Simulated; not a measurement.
# AlSiC (quartet): from a generated start to a stationary point

Where does this start of AlSiC (quartet) end when it is relaxed?

Method: UKS PBE0/def2-TZVP; program: unnamed code, Gaussian basis.

## (1) Starting geometry

3 atoms, charge 0, spin multiplicity 4.

Atoms are counted from 1 here; the program's logs count them from 0.

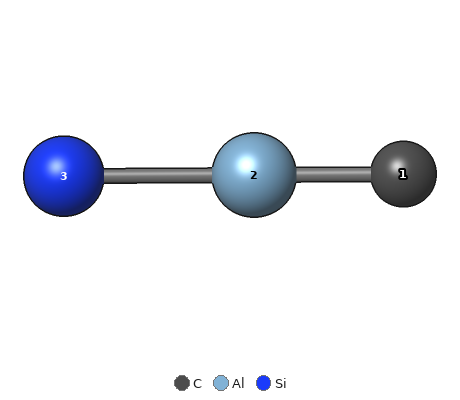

As it starts; carbon dark grey, aluminium light blue, silicon blue; atoms are numbered from 1 in the order of the file.

Geometry (Å):

```xyz
3

C     0.00000    0.00000   -2.02891
Al    0.00000    0.00000   -0.16995
Si    0.00000    0.00000    2.19886
```

The start was built by rule and, where that kept it together, relaxed with GFN2-xTB. Sticks and bond lists go by distance. 

## (2) The run

Input file in.yaml:

```yaml
crystal:
  periodic: [false, false, false]
  atoms:
    - {symbol: C, position_ang: [0.000000, 0.000000, -2.028911]}
    - {symbol: Al, position_ang: [0.000000, 0.000000, -0.169946]}
    - {symbol: Si, position_ang: [0.000000, 0.000000, 2.198857]}
basis:
  gaussian: {orbitals: def2-TZVP}
magnetization: {spin_polarized: true, initial_magnetization: 3}
hamiltonian: {xc: pbe0}
relax: {f_tol: 0.004, max_steps: 80}
```

Started as:

```sh
> dft run in.yaml --threads 1 --pin off --events-out ev --progress --plain --max-ram 2176MiB
```

The log of the run:

```text
Functional definition: PBE0
  name "PBE0"
  cite "Adamo & Barone, J. Chem. Phys. 110, 6158 (1999) doi:10.1063/1.478522"
  cite "Perdew, Burke & Ernzerhof, Phys. Rev. Lett. 77, 3865 (1996) doi:10.1103/PhysRevLett.77.3865"
  parent pbe
  parameter a = 0.25
  parameter kappa = 0.804
  parameter beta = 0.06672455060314922
  exchange = (1 - a)*pbe_x(kappa = kappa, mu = beta*pi^2/3) + a*exact_x
  correlation = pbe_c(beta = beta)
727 factors; their error is unknown
mean field evaluation 1: about -15479.9377 eV, gradient 4.4e1 eV
mean field evaluation 2: about -15311.7741 eV, gradient 1.0e2 eV
mean field evaluation 4: about -15494.5812 eV, gradient 1.2e1 eV
mean field evaluation 8: about -15495.9134 eV, gradient 6.2e-1 eV
mean field evaluation 16: about -15496.5643 eV, gradient 5.0e-1 eV
mean field evaluation 32: about -15496.5695 eV, gradient 3.6e-1 eV
mean field evaluation 64: about -15496.6199 eV, gradient 7.1e-6 eV
mean field evaluation 96: about -15496.6197 eV, gradient 4.3e-2 eV
mean field evaluation 128: about -15496.2042 eV, gradient 8.7e-2 eV
mean field evaluation 160: about -15495.9317 eV, gradient 4.7e0 eV
mean field -15496.61985678 eV, -569.4902757504 hartree, gradient 1.9e-5 eV, S^2 4.617061; 15 other end points of the search recorded, 0 dependent functions left out
the calculation of the forces begins
reference -15496.61988220 eV, -569.4902766846 hartree; 18, 15 occupied and 87, 90 virtual orbitals, 727 factors
relax step   1: F+E_penalty+E_count = -15496.61985678 eV  Δ(F+E_penalty+E_count) = +0.000e0 eV  max|allowed force component| = 9.636e-1 eV/Å  Δτ_max = 0.0000 Å  (558 SCF iters, accepted)
these checks for a lower state are left out or cut short: starts, cluster_reference, orbital_swaps, neighbouring_geometries, increment
727 factors; their error is unknown
mean field -15496.63787170 eV, -569.4909377865 hartree, gradient 1.5e-5 eV, S^2 4.629744; 1 other end points of the search recorded, 0 dependent functions left out
the calculation of the forces begins
reference -15496.63789718 eV, -569.4909387228 hartree; 18, 15 occupied and 87, 90 virtual orbitals, 727 factors
relax step   2: F+E_penalty+E_count = -15496.63787170 eV  Δ(F+E_penalty+E_count) = -1.801e-2 eV  max|allowed force component| = 4.776e-1 eV/Å  Δτ_max = 0.0157 Å  (89 SCF iters, accepted)
these checks for a lower state are left out or cut short: starts, cluster_reference, orbital_swaps, neighbouring_geometries, increment
727 factors; their error is unknown
mean field evaluation 192: about -15496.6449 eV, gradient 1.3e-5 eV
mean field -15496.64490631 eV, -569.4911963037 hartree, gradient 1.4e-5 eV, S^2 4.641981; 1 other end points of the search recorded, 0 dependent functions left out
the calculation of the forces begins
reference -15496.64493186 eV, -569.4911972427 hartree; 18, 15 occupied and 87, 90 virtual orbitals, 727 factors
relax step   3: F+E_penalty+E_count = -15496.64490631 eV  Δ(F+E_penalty+E_count) = -7.035e-3 eV  max|allowed force component| = 3.105e-2 eV/Å  Δτ_max = 0.0186 Å  (90 SCF iters, accepted)
these checks for a lower state are left out or cut short: starts, cluster_reference, orbital_swaps, neighbouring_geometries, increment
727 factors; their error is unknown
mean field -15496.64493358 eV, -569.4911973058 hartree, gradient 2.4e-5 eV, S^2 4.643250; 1 other end points of the search recorded, 0 dependent functions left out
the calculation of the forces begins
reference -15496.64495914 eV, -569.4911982451 hartree; 18, 15 occupied and 87, 90 virtual orbitals, 727 factors
relax step   4: F+E_penalty+E_count = -15496.64493358 eV  Δ(F+E_penalty+E_count) = -2.727e-5 eV  max|allowed force component| = 1.311e-2 eV/Å  Δτ_max = 0.0024 Å  (72 SCF iters, accepted)
these checks for a lower state are left out or cut short: starts, cluster_reference, orbital_swaps, neighbouring_geometries, increment
727 factors; their error is unknown
mean field -15496.64494104 eV, -569.4911975800 hartree, gradient 4.2e-5 eV, S^2 4.642863; 1 other end points of the search recorded, 0 dependent functions left out
the calculation of the forces begins
reference -15496.64496660 eV, -569.4911985192 hartree; 18, 15 occupied and 87, 90 virtual orbitals, 727 factors
relax step   5: F+E_penalty+E_count = -15496.64494104 eV  Δ(F+E_penalty+E_count) = -7.461e-6 eV  max|allowed force component| = 1.763e-4 eV/Å  Δτ_max = 0.0008 Å  (75 SCF iters, accepted)
727 factors; their error is unknown
mean field evaluation 224: about -15496.2086 eV, gradient 6.0e-2 eV
mean field evaluation 256: about -15496.6449 eV, gradient 1.1e-3 eV
mean field evaluation 288: about -15496.6454 eV, gradient 3.0e-3 eV
mean field evaluation 320: about -15496.6290 eV, gradient 7.3e-1 eV
mean field evaluation 352: about -15496.2531 eV, gradient 1.3e-1 eV
mean field evaluation 384: about -15495.3749 eV, gradient 6.5e0 eV
mean field -15496.64494104 eV, -569.4911975800 hartree, gradient 4.2e-5 eV, S^2 4.642863; 18 other end points of the search recorded, 0 dependent functions left out
the calculation of the forces begins
reference -15496.64496660 eV, -569.4911985192 hartree; 18, 15 occupied and 87, 90 virtual orbitals, 727 factors
Total energy: -15496.64496660 eV, -569.4911985192 hartree
Atom 0 at     0.000000    -0.000000    -2.064824 Å, force    -0.000000    -0.000000    -0.000059 eV/Å
Atom 1 at    -0.000000     0.000000    -0.149006 Å, force     0.000000     0.000000     0.000176 eV/Å
Atom 2 at     0.000000    -0.000000     2.213830 Å, force    -0.000000    -0.000000    -0.000117 eV/Å
Dipole moment:     0.000000    -0.000000     0.010559 e Å
```

Wall time 1.7 min (1 thread of Arm Neoverse V2, shared host); peak memory 0.3 GiB.

Step by step:

```tsv
step	energy from step 1 (eV)	largest force component (eV/Å)
1	0.0000	0.9636
2	-0.0180	0.4776
3	-0.0250	0.0310
4	-0.0251	0.0131
5	-0.0251	0.0002
```

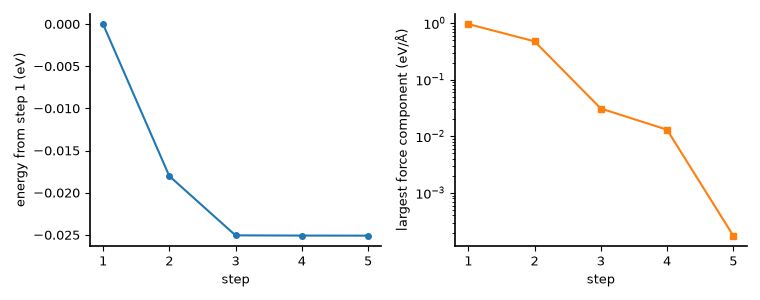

Energy and largest force along the relaxation.

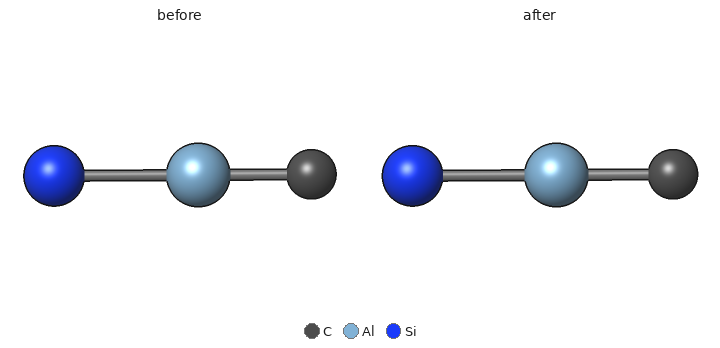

Before and after, at one scale.

Distances of close pairs at the start and the end, largest changes first:

```tsv
bond	before (Å)	after (Å)	change (Å)
C1–Al2	1.859	1.916	+0.057
Al2–Si3	2.369	2.363	-0.006
```

Mulliken charges at the end point, from the report:

```tsv
atom	value (e)
C1	-0.20
Al2	0.34
Si3	-0.14
```

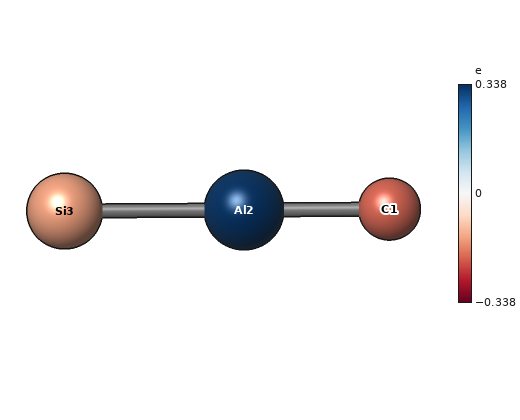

Mulliken charges at the end point, from the report, as colours on the atoms.

At the end: Bond lengths: C1–Al2 1.916 Å, Al2–Si3 2.363 Å. Angles: C1–Al2–Si3 180.0°.

## (3) Results

| quantity | value |
| --- | --- |
| steps | 5 |
| energy gained | 0.025 eV |
| shift from the start (rms) | 0.026 Å |
| total energy | -15496.6450 eV |
| dipole moment | 0.05 D |
| ⟨S²⟩ | 4.643 |

The bonds of the start are those of the end. C1–Al2 went from 1.859 to 1.916 Å. The determinant is spin-contaminated (excess 0.89). No vibrations were run, so this is a stationary point, not a proven minimum, and this spin need not be the ground state's.
